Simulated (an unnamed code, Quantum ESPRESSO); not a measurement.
# Mode couplings of BaBi3 (Pm-3m) in a second program, part 2 of 4

Each step names its level of theory.

So far. Step 2 (Relaxation): The largest force is now zero by symmetry and the largest stress component 0.030 GPa, small enough for phonons. The relaxed cell has a = 5.055 Å (conventional setting).

## (3) Matrix elements on the k mesh: PseudoDojo files, cutoff 897.976 eV, Fermi–Dirac smearing of 0.1 eV (continued)

Level of this step: DFT PBEsol, scalar-relativistic, plane waves, PseudoDojo norm-conserving pseudopotentials (unnamed code).

Allen's double-delta sum on the run's k mesh, delta = exp(-(x/sigma)^2)/(sigma sqrt(pi)); at the zone centre the sum is no linewidth. Double-delta sums, the first 40 of 48 rows:

```
  q1    q2    q3  star  mode  omega (meV)  lambda_q, sigma 0.05 eV  lambda_q, sigma 0.1 eV  lambda_q, sigma 0.2 eV  lambda_q, sigma 0.3 eV  lambda_q, sigma 0.4 eV  half width at sigma 0.2 (meV)  <D²> at sigma 0.2 ((eV/Å)²)  nesting at sigma 0.2 (1/eV²)
   0     0     0     1     1     -1.11e-7                        -                       -                       -                       -                       -                        8.32e-8                      2.98e-6                         1.627
   0     0     0     1     2      1.23e-7                        -                       -                       -                       -                       -                        8.32e-8                      2.98e-6                         1.627
   0     0     0     1     3      3.44e-7                        -                       -                       -                       -                       -                        8.32e-8                      2.98e-6                         1.627
   0     0     0     1     4        5.955                    1.543                  0.7732                   0.367                   0.209                  0.1475                        0.02394                       0.8567                         1.627
   0     0     0     1     5        5.955                    1.543                  0.7732                   0.367                   0.209                  0.1475                        0.02394                       0.8567                         1.627
   0     0     0     1     6        5.955                    1.543                  0.7732                   0.367                   0.209                  0.1475                        0.02394                       0.8567                         1.627
   0     0     0     1     7        8.844                   0.0267                 0.01338                0.006351                0.003789                0.003614                        9.14e-4                       0.0327                         1.627
   0     0     0     1     8        8.844                   0.0267                 0.01338                0.006351                0.003789                0.003614                        9.14e-4                       0.0327                         1.627
   0     0     0     1     9        8.844                   0.0267                 0.01338                0.006351                0.003789                0.003614                        9.14e-4                       0.0327                         1.627
   0     0     0     1    10         13.9                  0.06401                 0.03207                 0.01522                0.008794                0.006692                       0.005409                       0.1935                         1.627
   0     0     0     1    11         13.9                  0.06401                 0.03207                 0.01522                0.008794                0.006692                       0.005409                       0.1935                         1.627
   0     0     0     1    12         13.9                  0.06401                 0.03207                 0.01522                0.008794                0.006692                       0.005409                       0.1935                         1.627
   0     0  -0.5     3     1        4.027                  1.95e-5                 9.77e-6                 3.31e-4                  0.0329                  0.0983                        9.87e-6                      5.32e-4                         1.079
   0     0  -0.5     3     2        4.027                  1.95e-5                 9.77e-6                 3.31e-4                  0.0329                  0.0983                        9.87e-6                      5.32e-4                         1.079
   0     0  -0.5     3     3        5.557                    1.406                  0.6954                  0.3288                  0.2075                  0.1708                        0.01868                        1.007                         1.079
   0     0  -0.5     3     4        6.339                   0.1916                 0.09598                 0.04558                 0.02734                 0.02138                        0.00337                       0.1817                         1.079
   0     0  -0.5     3     5        6.339                   0.1916                 0.09598                 0.04558                 0.02734                 0.02138                        0.00337                       0.1817                         1.079
   0     0  -0.5     3     6        8.414                   0.2671                  0.1338                 0.06368                 0.04459                  0.0515                       0.008294                       0.4472                         1.079
   0     0  -0.5     3     7        8.414                   0.2671                  0.1338                 0.06368                 0.04459                  0.0515                       0.008294                       0.4472                         1.079
   0     0  -0.5     3     8        9.221                   0.4161                  0.2169                  0.1055                 0.08319                 0.08775                         0.0165                       0.8897                         1.079
   0     0  -0.5     3     9        9.255                   0.4293                   0.208                 0.09715                 0.05806                 0.04878                        0.01531                       0.8254                         1.079
   0     0  -0.5     3    10        10.66                   0.3151                  0.1577                 0.07528                 0.06005                 0.06494                        0.01575                       0.8489                         1.079
   0     0  -0.5     3    11        13.19                   0.1172                 0.05869                  0.0279                 0.01912                 0.01808                       0.008935                       0.4818                         1.079
   0     0  -0.5     3    12        13.19                   0.1172                 0.05869                  0.0279                 0.01912                 0.01808                       0.008935                       0.4818                         1.079
   0  -0.5  -0.5     3     1        1.471                   0.2363                  0.1184                 0.05862                  0.2536                   0.769                        2.33e-4                      0.02517                        0.5394
   0  -0.5  -0.5     3     2        5.719                 1.31e-21                7.55e-21                 3.48e-4                 0.02729                 0.04976                        2.09e-5                     0.002257                        0.5394
   0  -0.5  -0.5     3     3        5.847                   0.4062                  0.1999                  0.0942                 0.05968                 0.05287                       0.005925                       0.6393                        0.5394
   0  -0.5  -0.5     3     4        5.847                   0.4062                  0.1999                  0.0942                 0.05968                 0.05287                       0.005925                       0.6393                        0.5394
   0  -0.5  -0.5     3     5        7.942                   0.7391                  0.3852                  0.1867                  0.1239                  0.1225                        0.02167                        2.338                        0.5394
   0  -0.5  -0.5     3     6        8.293                 4.32e-21                8.03e-20                 3.08e-5                0.005348                 0.02007                        3.89e-6                      4.20e-4                        0.5394
   0  -0.5  -0.5     3     7        8.293                 4.32e-21                8.03e-20                 3.08e-5                0.005348                 0.02007                        3.89e-6                      4.20e-4                        0.5394
   0  -0.5  -0.5     3     8        8.445                   0.3043                  0.1524                 0.07249                 0.05164                 0.05013                       0.009511                        1.026                        0.5394
   0  -0.5  -0.5     3     9        9.275                   0.7959                  0.4142                  0.2006                  0.1175                 0.09409                        0.03174                        3.424                        0.5394
   0  -0.5  -0.5     3    10        10.37                 1.34e-21                1.16e-18                 1.27e-6                 1.35e-4                0.001459                        2.51e-7                      2.71e-5                        0.5394
   0  -0.5  -0.5     3    11        13.97                   0.0609                 0.03047                 0.01447                 0.00882                0.007679                       0.005197                       0.5607                        0.5394
   0  -0.5  -0.5     3    12        13.97                   0.0609                 0.03047                 0.01447                 0.00882                0.007679                       0.005197                       0.5607                        0.5394
-0.5  -0.5  -0.5     1     1        3.054                 7.08e-74                7.94e-21                 3.47e-4                   0.055                  0.1583                        5.96e-6                        1.041                       3.34e-4
-0.5  -0.5  -0.5     1     2        3.054                 7.08e-74                7.94e-21                 3.47e-4                   0.055                  0.1583                        5.96e-6                        1.041                       3.34e-4
-0.5  -0.5  -0.5     1     3        4.511                 3.40e-53                2.55e-16                 8.91e-5                 0.01453                 0.05059                        3.33e-6                       0.5818                       3.34e-4
-0.5  -0.5  -0.5     1     4        4.511                 3.40e-53                2.55e-16                 8.91e-5                 0.01453                 0.05059                        3.33e-6                       0.5818                       3.34e-4
```

Mean over the q mesh without its centre; few wavevectors enter, so none of the widths can be taken as converged. Table of coupling constant λ, lambda by Gaussian width:

```
Gaussian width (eV)  coupling constant λ, lambda
              0.050                         2.88
              0.100                         1.45
              0.200                        0.694
              0.300                        0.617
              0.400                        0.935
```

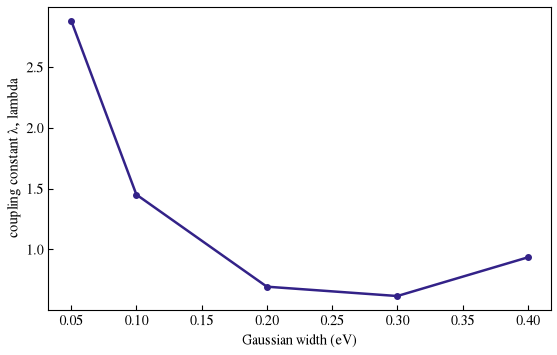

Coupling constant λ, lambda, plotted against Gaussian width.

Among the solved wavevectors the lowest mode, translations apart, is 11.9 cm⁻¹, so these are real on this k mesh.

Run time: 2 min on 8 threads of Intel Xeon at 2.70GHz, shared host (unnamed code, DFPT phonons and electron-phonon coupling, PBEsol, BaBi3, 4 atoms, k-mesh 4×4×4, cutoff 898 eV, q-mesh 2×2×2).

(Part 2 of 4 ends here.)

[Logs are printed without paths, hosts, clocks, repeated set-up lines and the standing remarks that a program may print on its own settings, such as how far it seeks lower states.]

[Hosts, paths, dates, database ids (printed as entryN), source tags and the programs' standing remarks are cut or masked in the printed files.]

[This study's Quantum ESPRESSO runs used version 7.5.]
